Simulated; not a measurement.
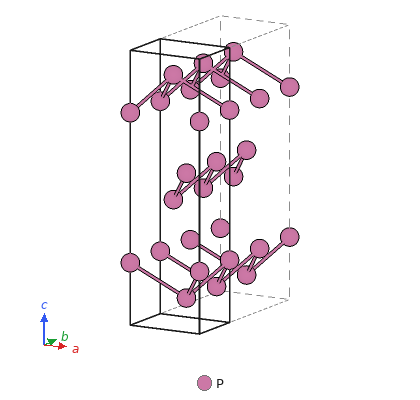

P, space group R-3m (No. 166), a = 3.451 Å, b = 3.451 Å, c = 9.389 Å, α = 90.00°, β = 90.00°, γ = 120.00°. The structure is the input geometry of an electronic-structure calculation and need not be at equilibrium. Forms under 0.4 % of the area are left out.

> Which faces does the BFDH rule predict for this crystal?

The forms computed, by share of the surface:

```tsv
form	faces	d (Å)	share of area (%)
{101}	6	2.848	54.3
{003}	2	3.130	23.5
{012}	6	2.521	22.2
```

The crystal is roughly equant (blocky). Widths along a, b and c stand as 1.00 : 1.00 : 0.75.

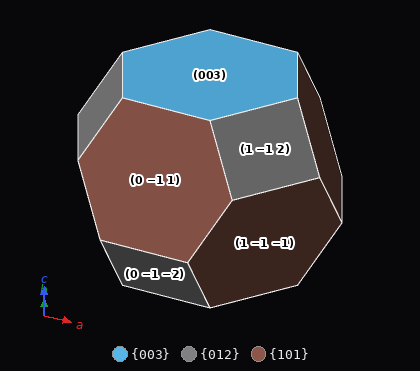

The computed shape, faces indexed. The rule is geometric and ignores bonding and growth conditions.

Run time: the PBE+D3(BJ) single point behind this (16 atoms in its input) took 1.4 s (wall time) on 4 threads of Arm Neoverse V2. The host was shared, so the time is rough. The program was a development build.
